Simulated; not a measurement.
# Vibrational modes of Mg₂Si

Mg₂Si in the cubic space group Fm3̄m, with a = 6.338 Å. The arrows show how the atoms move in one of the vibrations at the zone centre; half a period later all arrows turn round. Modes computed with r²SCAN by linear response (a plane-wave cutoff of 500 eV and 10 × 10 × 10 k-points), at the computed lattice constants.

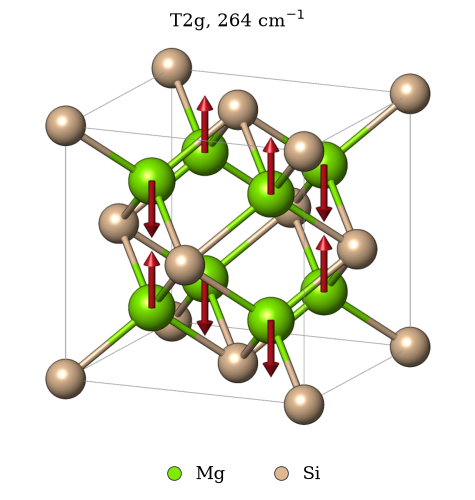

The T2g mode at 264 cm⁻¹ is threefold, so the motion can also point elsewhere; in it only Mg atoms move. It absorbs no infrared light.

Run time: 3.2 min on 4 threads of Arm Neoverse N1, shared host (DFPT phonons, r2SCAN, Mg2Si, 3 atoms, k-mesh 10×10×10, cutoff 500 eV).
